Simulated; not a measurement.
# Run report: BeI, single-point calculation

- system: BeI (Fm-3m, 2 atoms in the cell)
- method: DFT PBE, scalar-relativistic, plane waves, PAW, no spin polarisation

The structure was made by swapping elements on the sites of another compound; it need not be a known phase. It belongs to a series of runs on one base structure; here: Li -> Be on all its sites, cell and atoms relaxed. Figures and captions count atoms from 1; the log counts them from 0 in places.

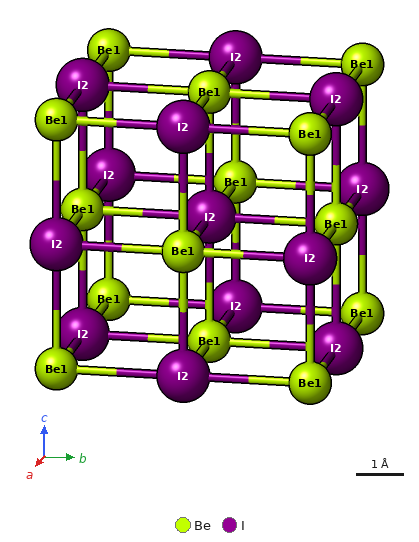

The structure (ball-and-stick view of the cell 4 times as large as that of the calculation, set on its symmetry axes, seen slightly off an axis; atoms are numbered from 1 in the order of the input).

### Input file
```yaml
crystal:
  lattice:
    - [0.0, 2.7636367172, 2.7636367172]
    - [2.7636367172, 0.0, 2.7636367172]
    - [2.7636367172, 2.7636367172, 0.0]
  atoms:
    - { symbol: Be, position: [0.0, 0.0, 0.0] }
    - { symbol: I, position: [0.5, 0.5, 0.5] }
basis:
  ecutwfc: 420
kpoints:
  mp_grid: { grid: [6, 6, 6] }
hamiltonian:
  xc: pbe
scf:
  occupations: { method: gaussian, width: 0.1 }
output:
  forces: true
  stress: true
  eigenvalues: true
```

Command:
```bash
dft run input.yaml --threads 1 --pin off --max-ram 2560MiB --backend cpu --events-out ev --progress --plain --runs-dir out
```

### What the program printed
```
Engine: dft, x86_64-unknown-linux-gnu
Pseudopotentials: kind: paw
Pseudopotential: Be, paw, valence charge 2, recommended cutoff 420 eV (normal), Be.paw
Pseudopotential: I, paw, valence charge 17, recommended cutoff 420 eV (normal), I.paw
Functional definition: PBE
  parameter kappa = 0.804
  parameter beta = 0.06672455060314922
  exchange = pbe_x(kappa = kappa, mu = beta*pi^2/3)
  correlation = pbe_c(beta = beta)
Crystal: 2 atoms, lattice volume = 42.216 Å³
Basis set: ecut = 420 eV, 869 PW (Γ), exchange–correlation on 54×54×54 points (8 copies of the dense FFT grid, shifted against one another)
Bands: 14, of which v1, the nominal top of the filled ones, is band 10 counted from 1 (9 counted from 0)
Symmetry: 48 space group operations
Space group: Fm-3m (ITA 225), of the structure as read, at distance tolerance 3.5e-5 Å
k-points: 16 of 216
Non-local potential: Be, projectors of the file, l = 0: 2, l = 1: 2, l = 2: 1
Non-local potential: I, projectors of the file, l = 0: 2, l = 1: 2, l = 2: 2, l = 3: 2
PAW form: soft (Blöchl's): semilocal exchange-correlation on the pseudo side does not see the compensation charge
PAW one-centre angular grid: Be, 110 points (default); XC on 64 Gauss nodes
PAW one-centre angular grid: I, 590 points (default); XC on 64 Gauss nodes
Initial density: superposition of atomic densities (neutral atoms: chi_scale 0, normalization atom), corrected by the library's trained network
Initial wavefunctions: pseudopotential atomic-orbital guess
Functional: x = pbe(κ = 0.804, μ = 0.2195149727645171), c = pbe(β = 0.06672455060314922)
SCF iter   1: F=—  HF=-7604.385186 eV  |F-HF|=—  |Δ(HF+E_count)|=         —  Δρ=1.28e-3  dr2=3.41e-4  ethr=1.77e-3  ⟨swp⟩=5.9  Hψ=1343  notcnv=0
preconditioner: auto → Kerker (q_TF=auto, 2.388 Å⁻¹)  [metal: Δε(μ)=0.092 eV  Ē_g=10.877 eV  σ=0.100 eV  W_gap=0.47  n_scr=14 (ndim 8)  ℏωp=17.1 eV  f_vac=0.000  D(μ)=2.43/eV (n_scr^D=26)]
SCF iter   2: F=—  HF=-7604.385019 eV  |F-HF|=—  |Δ(HF+E_count)|=   1.67e-4  Δρ=1.08e-3  dr2=3.01e-4  ethr=1.79e-6  ⟨swp⟩=2.1  Hψ=506  notcnv=0
SCF iter   3: F=—  HF=-7604.385080 eV  |F-HF|=—  |Δ(HF+E_count)|=   6.15e-5  Δρ=6.83e-4  dr2=1.10e-4  ethr=1.58e-6  ⟨swp⟩=1.0  Hψ=218  notcnv=0
SCF iter   4: F=—  HF=-7604.385164 eV  |F-HF|=—  |Δ(HF+E_count)|=   8.33e-5  Δρ=1.28e-4  dr2=9.01e-6  ethr=5.79e-7  ⟨swp⟩=2.0  Hψ=291  notcnv=0  defer=1
SCF iter   5: F=—  HF=-7604.385171 eV  |F-HF|=—  |Δ(HF+E_count)|=   7.46e-6  Δρ=6.84e-5  dr2=2.93e-6  ethr=4.74e-8  ⟨swp⟩=1.3  Hψ=236  notcnv=0  defer=1
SCF iter   6: F=—  HF=-7604.385170 eV  |F-HF|=—  |Δ(HF+E_count)|=   1.04e-6  Δρ=2.81e-5  dr2=4.98e-7  ethr=1.54e-8  ⟨swp⟩=2.2  Hψ=361  notcnv=0  defer=1
SCF iter   7: F=-7604.385170 eV  HF=-7604.385170 eV  |F-HF|=4.15e-8  |Δ(HF+E_count)|=   1.88e-7  Δρ=8.01e-6  dr2=4.51e-8  ethr=5.26e-10  ⟨swp⟩=4.9  Hψ=1090  notcnv=0
SCF 1 converged in 7 iterations: F = -7604.385170 eV  dr2 = 4.51e-8
  greatest PAW one-centre occupation: 0.999 electrons in one spin orbital (limit 2), on the I atom at site 1 (counted from 0), in its partial waves of l = 2
SCF converged after 7 iterations
Free energy (F): -7604.385170 eV
Harris-Foulkes:  -7604.385170 eV  (|F-HF|=4.15e-8)
Internal energy: -7604.373089 eV  (E = F + TS)
E sigma→0 (E₀):  -7604.379129 eV
Entropy (-TS):   -0.012081 eV (-6.041 meV/atom)
Fermi energy:    10.283784 eV
--- Per-component energies (eV) ---
  E_band       = -340.628869
  E_kinetic    = 205.633164
  E_local      = -1816.743045  (includes V_loc(G=0)·N_el)
  E_nonlocal   = -85.602953
  E_hartree    = 960.565570
  E_xc         = -146.301131
  E_vxc        = -147.593416  (∫ρ·V_xc dr)
  E_paw        = -4875.533860  (= ΣΔE_a)
  E_vpaw       = -417.444116  (= ΣTr[D̂ρ^β])
  E_aug_tail   = -0.000003  (compensation charges beyond the density's cutoff)
  E_ewald      = -1846.390831
  E_smearing   = -0.012081  (= −TS)
  E_closure    = 0.000000  (closes the sum)
  Σ components = -7604.385170   (vs F -7604.385170, Δ=0.00e0)
--- Forces (eV/Å), atoms counted from 1 ---
  atom   1  Be    -0.00000000     0.00000000     0.00000000
  atom   2  I      0.00000000    -0.00000000     0.00000000
  max |Σ_I F_I| component: 4.78e-29 eV/Å
--- Stress (GPa, compression-positive) ---
        1.168785       0.000000       0.000000
       -0.000000       1.168785       0.000000
       -0.000000       0.000000       1.168785
  P = ⅓ Tr σ = 1.1688 GPa (11.688 kbar)
--- Band table (eV; the first three rows and the last of 16) ---
  k-point 0: bands = ["-36.9717", "-36.9717", "-36.9717", "-36.9641", "-36.9641", "-5.8121", "7.0189", "7.0189", "7.0189", "9.8553", "14.5893", "14.5893", "14.5893", "15.4221"]
  k-point 1: bands = ["-36.9715", "-36.9713", "-36.9713", "-36.9641", "-36.9641", "-5.5791", "5.2363", "6.9554", "6.9554", "10.9858", "13.3009", "13.3009", "13.9974", "15.5779"]
  k-point 2: bands = ["-36.9711", "-36.9707", "-36.9707", "-36.9639", "-36.9639", "-5.0221", "3.0129", "6.8626", "6.8626", "11.1094", "11.8530", "11.8530", "13.8304", "17.1904"]
  k-point 15: bands = ["-36.9716", "-36.9698", "-36.9689", "-36.9647", "-36.9633", "-4.2344", "3.1108", "4.2406", "4.4814", "9.6335", "13.4893", "13.8164", "16.8156", "17.1793"]
```

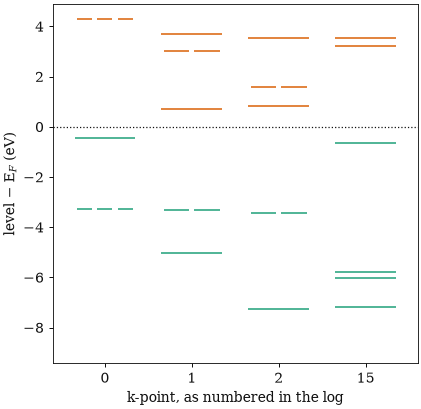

Kohn–Sham levels near the Fermi level (dotted) at the few k-points that the log prints; levels within 0.02 eV of each other stand side by side. The system is metallic on the full mesh.

### Results in brief

- outcome: converged
- space group (tolerance 0.01 Å): Fm-3m (225)
- electrons treated: 19
- free energy: −7604.3852 eV
- Fermi energy: 10.284 eV
- gap on the k-point mesh: none (metallic)
- pressure: 1.17 GPa
- largest force (length of the vector): under 0.001 eV/Å
- hardware: 1 thread of AMD EPYC (Zen 3), 192 GiB of memory available, shared host
- wall time: 1 s
- peak memory: 0.33 GiB

### Remarks

The cell holds an odd number of electrons but the run has no spin polarisation, so it comes out as a metal.
